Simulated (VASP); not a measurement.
## SrMn2As2: structure and properties in VASP

How well does r2SCAN reproduce what experiment finds for SrMn2As2? The cell is relaxed first, and properties follow on it. The steps: relaxing cell and atoms (r2SCAN), second relaxation, single point with fields (r2SCAN), band structure (r2SCAN), total and projected DOS (r2SCAN) and zone-centre phonons (r2SCAN). Left out of this account: 4 further runs (self-consistent run: a volume scan without its fit). The start is a computed cell from the Materials Project.

Main program and level: VASP 6.6.1; r2SCAN, spin-polarised from a ferromagnetic start; plane waves and PAW (Sr_sv, Mn_pv, As).

The experiments to compare with:

For SrMn2As2, trigonal, corrugated honeycomb Mn layers (Sn-flux-grown single crystal, 5 K), “Collinear antiferromagnetism in trigonal SrMn2As2 revealed by single-crystal neutron diffraction” (2016, arxiv:1605.02004) gives, by single-crystal neutron diffraction: lattice constant a (a = b) 4.29 ± 0.01 Å [from a triple-axis spectrometer, limited precision (0.01 Å)]; lattice constant c 7.24 ± 0.01 Å [from a triple-axis spectrometer, limited precision (0.01 Å)]; moment of Mn (ordered moment per Mn, in the ab plane) 3.6 ± 0.2 μB [depends on averaging over magnetic domains with moments taken along high-symmetry …].

## Step 1: Starting point

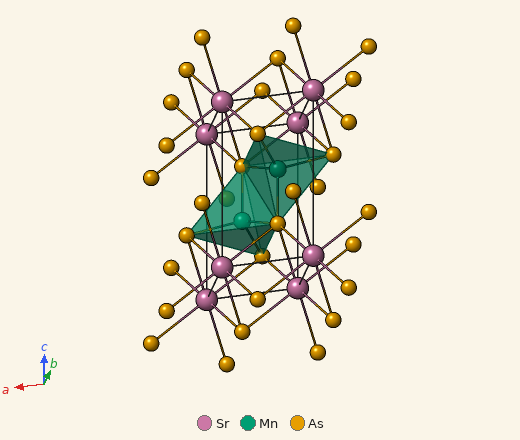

Start, viewed from a free direction; strontium pink, manganese teal, arsenic orange. Some periodic images of atoms are drawn too.

Structure file:

```xyz
5
Lattice="4.0763 0.0000 0.0000 -2.0382 3.5302 0.0000 0.0000 0.0000 7.3515" Properties=species:S:1:pos:R:3 pbc="T T T"
Sr    0.0000    0.0000    0.0000
Mn    2.0382    1.1767    2.8500
Mn    0.0000    2.3535    4.5014
As    2.0382    1.1767    5.2780
As    0.0000    2.3535    2.0734
```

## Step 2: Relaxing cell and atoms (r2SCAN)

Properties are meant for the cell that this level of theory prefers, so cell and atoms are relaxed first (ISIF = 3) until forces and stress are small; EDIFFG sets the threshold. r2SCAN adds the kinetic-energy density, costs more than a GGA and is run with LASPH.

The input, INCAR:

```
SYSTEM = SrMn2As2
PREC = Accurate
ENCUT = 400
EDIFF = 1E-06
NELM = 100
ISMEAR = 1
SIGMA = 0.2
LREAL = .FALSE.
ALGO = Normal
METAGGA = R2SCAN
LASPH = .TRUE.
NBANDS = 31
ISPIN = 2
MAGMOM = 0 4 4 0 0
LMAXMIX = 4
LORBIT = 11
LWAVE = .FALSE.
LCHARG = .FALSE.
KPAR = 4
IBRION = 2
NSW = 60
ISIF = 3
EDIFFG = -0.01
```

The input, POSCAR:

```
SrMn2As2
1.0
    4.0763099881      0.0000000000      0.0000000000
   -2.0381549941      3.5301880034      0.0000000000
    0.0000000000      0.0000000000      7.3514670000
Sr Mn As
1 2 2
Direct
    0.0000000000      0.0000000000      0.0000000000
    0.6666666700      0.3333333300      0.3876830000
    0.3333333300      0.6666666700      0.6123170000
    0.6666666700      0.3333333300      0.7179570000
    0.3333333300      0.6666666700      0.2820430000
```

The input, KPOINTS:

```
Automatic mesh
0
Gamma
8 8 4
0 0 0
```

Potentials, in the order of the species: Sr_sv, Mn_pv and As (PBE family, release 64).

The run is started by

```console
> mpirun -np 4 vasp_std
```

Log:

```text
[banner, memory and clock lines left out]
running    4 mpi-ranks, on    1 nodes
 distrk:  each k-point on    1 cores,    4 groups
 distr:  one band on    1 cores,    1 groups

 POSCAR found type information on POSCAR SrMnAs
 POSCAR found :  3 types and       5 ions
|                                                                             |
|               ----> ADVICE to this user running VASP <----                  |
|                                                                             |
|     You enforced a specific xc type in the INCAR file but a different       |
|     [... a line on the potential file left out ...]
|     I HOPE YOU KNOW WHAT YOU ARE DOING!                                     |
|                                                                             |

 LDA part: xc-table for (None), standard interpolation
 POSCAR, INCAR and KPOINTS ok, starting setup
 FFT: planning ... GRIDC
 FFT: planning ... GRID_SOFT
 FFT: planning ... GRID
 WAVECAR not read
 entering main loop
       N       E                     dE             d eps       ncg     rms          rms(c)
DAV:   1     0.352798257554E+03    0.35280E+03   -0.22191E+04  4780   0.130E+03
DAV:   2    -0.609024211379E+02   -0.41370E+03   -0.39957E+03  4533   0.387E+02
DAV:   3    -0.887363438178E+02   -0.27834E+02   -0.27297E+02  5453   0.103E+02
DAV:   4    -0.899820705669E+02   -0.12457E+01   -0.12345E+01  7326   0.175E+01
DAV:   5    -0.900030080073E+02   -0.20937E-01   -0.20909E-01  5629   0.193E+00    0.265E+01
DAV:   6    -0.820471250074E+02    0.79559E+01   -0.91614E+01  5702   0.710E+01    0.276E+01
DAV:   7    -0.766861152301E+02    0.53610E+01   -0.28806E+01  5367   0.476E+01    0.105E+01
DAV:   8    -0.774853591951E+02   -0.79924E+00   -0.28274E+00  5305   0.893E+00    0.673E+00
DAV:   9    -0.774432534356E+02    0.42106E-01   -0.13282E+00  5543   0.692E+00    0.339E+00
DAV:  10    -0.775180199334E+02   -0.74766E-01   -0.21954E-01  5173   0.241E+00    0.201E+00
DAV:  11    -0.775633211491E+02   -0.45301E-01   -0.95274E-02  5238   0.137E+00    0.116E+00
DAV:  12    -0.775787438409E+02   -0.15423E-01   -0.79070E-02  5426   0.132E+00    0.569E-01
DAV:  13    -0.775801430920E+02   -0.13993E-02   -0.14840E-02  5193   0.768E-01    0.363E-01
DAV:  14    -0.775802472687E+02   -0.10418E-03   -0.42148E-03  5474   0.399E-01    0.162E-01
DAV:  15    -0.775803347046E+02   -0.87436E-04   -0.78883E-04  5048   0.195E-01    0.624E-02
DAV:  16    -0.775804076469E+02   -0.72942E-04   -0.24603E-04  5285   0.100E-01    0.298E-02
DAV:  17    -0.775804103721E+02   -0.27252E-05   -0.30450E-05  5416   0.389E-02    0.195E-02
DAV:  18    -0.775804015606E+02    0.88114E-05   -0.13565E-05  4585   0.269E-02    0.974E-03
DAV:  19    -0.775804099433E+02   -0.83827E-05   -0.24462E-06  4421   0.109E-02    0.553E-03
DAV:  20    -0.775804140620E+02   -0.41187E-05   -0.91451E-07  3025   0.740E-03    0.171E-03
DAV:  21    -0.775804148085E+02   -0.74647E-06   -0.36755E-07  2765   0.301E-03
   1 F= -.77580415E+02 E0= -.77584192E+02  d E =-.775804E+02  mag=     8.8247
 curvature:   0.00 expect dE= 0.000E+00 dE for cont linesearch  0.000E+00
 trial: gam= 0.00000 g(F)=  0.248E+00 g(S)=  0.969E+00 ort = 0.000E+00 (trialstep = 0.100E+01)
 search vector abs. value=  0.122E+01
 bond charge predicted
       N       E                     dE             d eps       ncg     rms          rms(c)
DAV:   1    -0.103179548849E+03   -0.25599E+02   -0.35020E+02  4414   0.223E+02    0.710E+01
DAV:   2    -0.189077039415E+03   -0.85897E+02   -0.14915E+03  6587   0.215E+02    0.721E+01
DAV:   3    -0.677300713080E+02    0.12135E+03   -0.32650E+02  6047   0.829E+01    0.247E+01
DAV:   4    -0.736171408307E+02   -0.58871E+01   -0.39078E+01  5465   0.282E+01    0.212E+01
DAV:   5    -0.756776539188E+02   -0.20605E+01   -0.70319E+00  5689   0.106E+01    0.174E+01
DAV:   6    -0.772760083204E+02   -0.15984E+01   -0.36801E+00  6049   0.950E+00    0.114E+01
DAV:   7    -0.778325255803E+02   -0.55652E+00   -0.15538E+00  5953   0.679E+00    0.790E+00
DAV:   8    -0.779059700318E+02   -0.73444E-01   -0.19999E+00  6150   0.995E+00    0.434E+00
DAV:   9    -0.778588365035E+02    0.47134E-01   -0.66332E-01  5546   0.491E+00    0.415E+00
DAV:  10    -0.779683616178E+02   -0.10953E+00   -0.13462E-01  5829   0.230E+00    0.213E+00
DAV:  11    -0.780105454317E+02   -0.42184E-01   -0.13746E-01  6489   0.177E+00    0.181E+00
DAV:  12    -0.780415667306E+02   -0.31021E-01   -0.51519E-02  5611   0.135E+00    0.139E+00
DAV:  13    -0.780541490611E+02   -0.12582E-01   -0.12397E-02  6224   0.718E-01    0.880E-01
DAV:  14    -0.780589112571E+02   -0.47622E-02   -0.94704E-03  5948   0.651E-01    0.421E-01
DAV:  15    -0.780612194164E+02   -0.23082E-02   -0.67452E-03  5324   0.606E-01    0.204E-01
DAV:  16    -0.780617920543E+02   -0.57264E-03   -0.11337E-03  5483   0.226E-01    0.615E-02
DAV:  17    -0.780618708905E+02   -0.78836E-04   -0.16861E-04  5072   0.869E-02    0.370E-02
DAV:  18    -0.780619079501E+02   -0.37060E-04   -0.30320E-05  5251   0.287E-02    0.217E-02
DAV:  19    -0.780619015148E+02    0.64353E-05   -0.64063E-06  5040   0.130E-02    0.118E-02
DAV:  20    -0.780619058622E+02   -0.43474E-05   -0.20567E-06  4212   0.129E-02    0.652E-03
DAV:  21    -0.780619058660E+02   -0.37408E-08   -0.82453E-07  3258   0.737E-03
   2 F= -.78061906E+02 E0= -.78061904E+02  d E =-.481491E+00  mag=     9.8380
[... from here on, the cycles between the ionic steps are left out ...]
   3 F= -.78073935E+02 E0= -.78072957E+02  d E =-.493521E+00  mag=     9.7705
   4 F= -.78135454E+02 E0= -.78135539E+02  d E =-.615183E-01  mag=     9.8262
   5 F= -.78161839E+02 E0= -.78161822E+02  d E =-.879040E-01  mag=     9.8620
   6 F= -.78162358E+02 E0= -.78162312E+02  d E =-.884221E-01  mag=     9.8681
   7 F= -.78177064E+02 E0= -.78176983E+02  d E =-.147060E-01  mag=     9.8448
   8 F= -.78178184E+02 E0= -.78178116E+02  d E =-.158265E-01  mag=     9.8382
   9 F= -.78178267E+02 E0= -.78178204E+02  d E =-.159092E-01  mag=     9.8361
  10 F= -.78179651E+02 E0= -.78179485E+02  d E =-.138382E-02  mag=     9.8531
  11 F= -.78179706E+02 E0= -.78179551E+02  d E =-.143927E-02  mag=     9.8505
  12 F= -.78179694E+02 E0= -.78179534E+02  d E =-.142709E-02  mag=     9.8516
  13 F= -.78180132E+02 E0= -.78179982E+02  d E =-.438503E-03  mag=     9.8505
  14 F= -.78180355E+02 E0= -.78180212E+02  d E =-.660906E-03  mag=     9.8497
  15 F= -.78180539E+02 E0= -.78180413E+02  d E =-.845539E-03  mag=     9.8482
  16 F= -.78180537E+02 E0= -.78180408E+02  d E =-.843522E-03  mag=     9.8484
  17 F= -.78180480E+02 E0= -.78180344E+02  d E =-.786056E-03  mag=     9.8491
  18 F= -.78180531E+02 E0= -.78180400E+02  d E =-.836984E-03  mag=     9.8485
  19 F= -.78180534E+02 E0= -.78180404E+02  d E =-.839942E-03  mag=     9.8485
 curvature:  -0.88 expect dE=-0.549E-04 dE for cont linesearch -0.505E-06
 ZBRENT: accuracy reached
 trial: gam= 0.20551 g(F)=  0.282E-05 g(S)=  0.599E-04 ort = 0.165E-04 (trialstep = 0.177E+01)
 search vector abs. value=  0.893E-04
 bond charge predicted
       N       E                     dE             d eps       ncg     rms          rms(c)
DAV:   1    -0.781814401813E+02   -0.90616E-03   -0.58239E-02  5054   0.426E+00    0.415E-01
DAV:   2    -0.781807371283E+02    0.70305E-03   -0.14846E-02  5149   0.128E+00    0.294E-01
DAV:   3    -0.781806002853E+02    0.13684E-03   -0.92568E-04  5001   0.241E-01    0.913E-02
DAV:   4    -0.781805198172E+02    0.80468E-04   -0.16514E-04  6470   0.740E-02    0.474E-02
DAV:   5    -0.781804839728E+02    0.35844E-04   -0.97885E-05  6725   0.664E-02    0.289E-02
DAV:   6    -0.781804963898E+02   -0.12417E-04   -0.11637E-05  5946   0.206E-02    0.192E-02
DAV:   7    -0.781805103088E+02   -0.13919E-04   -0.36962E-06  5737   0.121E-02    0.700E-03
DAV:   8    -0.781805144051E+02   -0.40963E-05   -0.91939E-07  2656   0.772E-03    0.212E-03
DAV:   9    -0.781805134058E+02    0.99931E-06   -0.18925E-07  2331   0.307E-03
  20 F= -.78180513E+02 E0= -.78180371E+02  d E =0.203967E-04  mag=     9.8529
 trial-energy change:    0.000020  1 .order   -0.000032   -0.000117    0.000052
 step:   1.2239(harm=  1.2239)  dis= 0.00093  next Energy=   -78.180574 (dE=-0.404E-04)
 reached required accuracy - stopping structural energy minimisation
```

It took 44 min on 4 MPI ranks of AMD EPYC 7R43, shared host; peak memory 1.2 GiB; 3 h of CPU time.

Lines that name or quote the potential files are left out of all logs, and their timing lines are given in words.

Parts of OUTCAR (step 2):

```text
ion  position               nearest neighbor table
   1  0.000  0.000  0.000-   4 3.14   5 3.14   4 3.14   5 3.14   4 3.14   5 3.14   2 3.70   3 3.70
                             3 3.70   2 3.70   2 3.70   3 3.70
   2  0.667  0.333  0.388-   4 2.43   5 2.48   5 2.48   5 2.48   3 2.88   3 2.88   3 2.88   1 3.70
                             1 3.70   1 3.70
   3  0.333  0.667  0.612-   5 2.43   4 2.48   4 2.48   4 2.48   2 2.88   2 2.88   2 2.88   1 3.70
                             1 3.70   1 3.70
   4  0.667  0.333  0.718-   2 2.43   3 2.48   3 2.48   3 2.48   1 3.14   1 3.14   1 3.14
   5  0.333  0.667  0.282-   3 2.43   2 2.48   2 2.48   2 2.48   1 3.14   1 3.14   1 3.14

  LATTYP: Found a hexagonal cell.
 ALAT       =     4.0763099881
 C/A-ratio  =     1.8034612239

 Subroutine GETGRP returns: Found 12 space group operations
 (whereof 12 operations were pure point group operations)

The static configuration has the point symmetry D_3d.

 Found     35 irreducible k-points:

   k-points           NKPTS =     35   k-points in BZ     NKDIM =     35   number of bands    NBANDS=     31

   dimension x,y,z NGX =    28 NGY =   28 NGZ =   48
   dimension x,y,z NGXF=    56 NGYF=   56 NGZF=   96

   ENCUT  =  400.0 eV  29.40 Ry    5.42 a.u.   6.65  6.65 11.99*2*pi/ulx,y,z

   NELECT =      46.0000    total number of electrons

 k-points in reciprocal lattice and weights: Automatic mesh
   0.00000000  0.00000000  0.00000000       0.004
   0.12500000  0.00000000  0.00000000       0.023
   0.25000000  0.00000000  0.00000000       0.023
   0.37500000  0.00000000  0.00000000       0.023
   0.50000000  0.00000000  0.00000000       0.012
   0.12500000  0.12500000  0.00000000       0.023
   0.25000000  0.12500000  0.00000000       0.047
   0.37500000  0.12500000  0.00000000       0.047
   0.25000000  0.25000000  0.00000000       0.023
[...]
0.25000000  0.25000000  0.50000000       0.023
   0.37500000  0.25000000  0.50000000       0.023

 average (electrostatic) potential at core
       1 -41.6497       2 -76.4017       3 -76.4017       4 -54.0985       5 -54.0985

 E-fermi :   4.4781

 spin component 1
 k-point     1 :       0.0000    0.0000    0.0000
  band No.  band energies     occupation
    ...
     21       0.6496      1.00000
     22       0.7403      1.00000
     23       0.7405      1.00000
     24       3.6268      1.00000
     25       3.6269      1.00000
     26       4.6853     -0.02844
     27       4.8828     -0.00740
     28       4.8829     -0.00740
     29       5.3732     -0.00000
     30       6.0617     -0.00000
    ...

 k-point     2 :       0.1250    0.0000    0.0000
  band No.  band energies     occupation
    ...
     23       0.8152      1.00000
     24       2.8975      1.00000
     25       3.4530      1.00000
     26       3.7089      1.00000
     27       4.4656      0.55278
     28       4.5542      0.20262
     29       6.0969     -0.00000
     30       6.5797     -0.00000
     31       7.2025     -0.00000

 k-point     3 :       0.2500    0.0000    0.0000
  band No.  band energies     occupation
    ...
     24       1.8152      1.00000
     25       2.5261      1.00000
     26       3.0071      1.00000
     27       3.7817      1.00000
     28       4.0112      1.00235
     29       6.3857     -0.00000
     30       6.7391     -0.00000
     31       8.2444     -0.00000

 k-point     4 :       0.3750    0.0000    0.0000
  band No.  band energies     occupation
    ...
     24       1.4343      1.00000
     25       1.7710      1.00000
     26       2.5051      1.00000
     27       3.0142      1.00000
     28       3.6360      1.00000
     29       6.0610     -0.00000
     30       7.3106     -0.00000
     31       8.4297     -0.00000

 k-point     5 :       0.5000    0.0000    0.0000
  band No.  band energies     occupation
    ...
     24       1.4937      1.00000
     25       1.8191      1.00000
     26       2.2652      1.00000
     27       2.5139      1.00000
     28       3.5093      1.00000
     29       5.9582     -0.00000
     30       7.5303     -0.00000
     31       8.0617     -0.00000

 k-point     6 :       0.1250    0.1250    0.0000
  band No.  band energies     occupation
    ...
     24       2.1468      1.00000
     25       2.8003      1.00000
     26       3.0400      1.00000
     27       3.7320      1.00000
     28       4.3729      0.88409
     29       6.4862     -0.00000
     30       7.1468     -0.00000
     31       7.3998     -0.00000

  Total       -0.0268818     -0.0268818     -0.0307157      0.0000000     -0.0000000     -0.0000000
  in kB       -0.3577443     -0.3577443     -0.4087660      0.0000000     -0.0000000     -0.0000000
  external PRESSURE =      -0.3747516 kB  Pullay stress =       0.0000000 kB

  energy-cutoff  :      400.00
  volume of cell :      120.39
      direct lattice vectors                 reciprocal lattice vectors
     4.345923814 -0.000000000  0.000000000     0.230100674  0.132848686 -0.000000000
    -2.172961907  3.763680426  0.000000000     0.000000000  0.265697372 -0.000000000
     0.000000000  0.000000000  7.360389960    -0.000000000 -0.000000000  0.135862367

 POSITION                                       TOTAL-FORCE (eV/Angst)
 -----------------------------------------------------------------------------------
     -2.17296      3.76368      0.00000        -0.000000      0.000000     -0.000000
      2.17296      1.25456      2.74133         0.000000      0.000000      0.000081
     -0.00000      2.50912      4.61906        -0.000000     -0.000000     -0.000081
      2.17296      1.25456      5.39514        -0.000000     -0.000000     -0.000515
     -0.00000      2.50912      1.96525         0.000000      0.000000      0.000515
 -----------------------------------------------------------------------------------
    total drift:                                0.000000     -0.000000      0.000000

  FREE ENERGIE OF THE ION-ELECTRON SYSTEM (eV)
  ---------------------------------------------------
  free  energy   TOTEN  =       -78.1805134058 eV

  energy  without entropy=      -78.1800868891  energy(sigma->0) =      -78.18037123

 reached required accuracy - stopping structural energy minimisation

 total charge
# of ion       s       p       d       tot
------------------------------------------
    1        2.010   5.859   0.206   8.075
    2        0.288   6.208   4.852  11.347
    3        0.288   6.208   4.852  11.347
    4        1.193   1.680   0.019   2.893
    5        1.193   1.680   0.019   2.893
--------------------------------------------------
tot          4.971  21.635   9.949  36.554

 magnetization (x)
# of ion       s       p       d       tot
------------------------------------------
    1        0.003   0.006   0.041   0.050
    2        0.050   0.061   4.267   4.378
    3        0.050   0.061   4.267   4.378
    4        0.009   0.003   0.011   0.023
    5        0.009   0.003   0.011   0.023
--------------------------------------------------
tot          0.122   0.133   8.597   8.853

[... 6 further parts left out ...]
```

CONTCAR:

```
SrMn2As2
   1.00000000000000
     4.3459238143345083   -0.0000000000038799    0.0000000000000000
    -2.1729619072239221    3.7636804261335821    0.0000000000000000
     0.0000000000000000    0.0000000000000000    7.3603899604573861
  Sr              Mn              As
     1     2     2
Direct
     0.0000000000000000    1.0000000000000000    0.0000000000000000
     0.6666666699999979    0.3333333300000021    0.3724438206277411
     0.3333333300000021    0.6666666699999979    0.6275561793722588
     0.6666666699999979    0.3333333300000021    0.7329967095157299
     0.3333333300000021    0.6666666699999979    0.2670032904842699
```

The magnetic state follows from one typed start and may not be the lowest. Experiment finds antiferromagnetic order in this phase (below 118 K, arxiv:1605.02004), so this ferromagnetic run describes another state. The k-mesh is coarse for a metal. The PAW data sets were made with PBE, which is usual practice but a small mismatch for other functionals. After so large a change of volume the plane waves of the start cell no longer fit, so the final stress carries a basis-set error. The run keeps the 12 symmetry operations of its start, so it cannot find a distortion of lower symmetry.

(Part 1 of 5 ends here.)

[Lines on the potential files, build, host, timing and source positions are cut from VASP's logs without a mark.]

[Logs are printed without paths, hosts, clocks, repeated set-up lines and the standing remarks that a program may print on its own settings, such as how far it seeks lower states.]

[Hosts, paths, dates, database ids (printed as entryN), source tags and the programs' standing remarks are cut or masked in the printed files.]

[A measured line is paired with the nearest computed mode of its activity, which favours agreement.]

[In band tables of VASP the shares of atoms and orbitals are scaled to a sum of 1 inside the atoms' spheres.]
